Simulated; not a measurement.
# Foreign atoms in MgO: formation energies and levels

Foreign atoms in MgO (Fm3̄m): Br on an O site (Br_O); Se on an O site (Se_O); N on an O site (N_O); I on an O site (I_O); P on an O site (P_O); C on an O site (C_O). All were run with r²SCAN. Each line is the lowest formation energy of one defect, its slope the charge, its dots the transition levels. Chemical potentials are those of the pure elements.

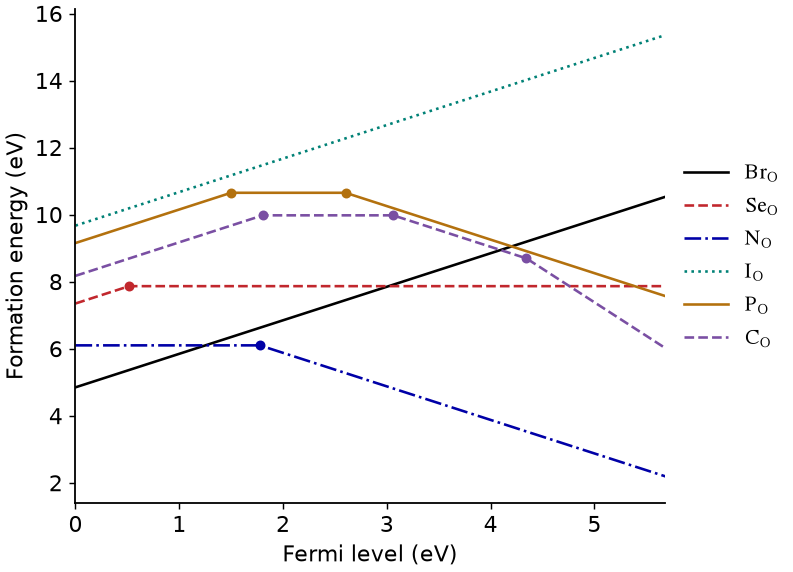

Br_O and I_O are donors for every position of the Fermi level in the gap. N_O is an acceptor with its level in the gap, 1.78 eV above the valence edge. Se_O is a donor with its level in the gap, 5.16 eV below the conduction edge. P_O and C_O can act either way, depending on the Fermi level.

| defect | charge states | transition levels above the valence edge (eV) |
| --- | --- | --- |
| Br_O | +1 to 0 | none, +1 throughout |
| Se_O | +1 to 0 | +1/0 at 0.52 |
| N_O | 0 to −1 | 0/−1 at 1.78 |
| I_O | +1 to 0 | none, +1 throughout |
| P_O | +1 to −1 | +1/0 at 1.50 and 0/−1 at 2.60 |
| C_O | +1 to −2 | +1/0 at 1.80, 0/−1 at 3.06 and −1/−2 at 4.34 |

Charged states carry finite-size corrections of up to 1.03 eV. The gap is 5.68 eV in r²SCAN, as a rule still less than the measured one. Compounds of the foreign elements can set lower chemical potentials, which raises each defect's energy by an amount of its own and leaves its levels alone; so compare slopes and levels rather than heights.

Unless a measurement is named, the values are calculated.

Measured cost of this study's runs, whether or not they are used above, all on 4 threads of Arm Neoverse V1, shared host:

| run | level | formula | atoms | charge | k-mesh | cutoff | runs | wall time |
| --- | --- | --- | --- | --- | --- | --- | --- | --- |
| relaxation of atoms | r2SCAN | various | 54 | -2 to +1 | 1×1×1 | 500 eV | 10 | 52 s to 2.4 min each |
| relaxation of atoms | r2SCAN, spin-polarised | various | 54 | -1 to +1 | 1×1×1 | 500 eV | 11 | 2.4 to 13 min each |
| SCF and bands | r2SCAN | MgO | 2 | 0 | 3×3×3 to 6×6×6 | 500 eV | 12 | 0.9 to 1.1 s each |
| SCF, from a saved state | r2SCAN | various | 54 | -2 to +1 | 2×2×2 | 500 eV | 16 | 54 to 85 s each |
| SCF, from a saved state | r2SCAN, spin-polarised | various | 54 | 0 | 2×2×2 | 500 eV | 8 | 2.2 to 8.4 min each |
| SCF and fields at the nuclei, from a saved state | r2SCAN, spin-polarised | various | 54 | -1 to +1 | 2×2×2 | 500 eV | 11 | 2.5 to 3.9 min each |
| place-levels (post-processing) | r2SCAN | various | 54 | 0 | – | – | 6 | 0.24 to 0.69 s each |
| cell relaxation | r2SCAN | MgO | 2 | 0 | 11×11×11 | 500 eV | 1 | 2.5 s |
| SCF | r2SCAN | MgO | 2 to 54 | 0 | 1×1×1 to 11×11×11 | 500 eV | 2 | 0.6 to 5.7 s each |

Each time is that of one step. Some steps read the files of earlier runs, which need not all be listed here.
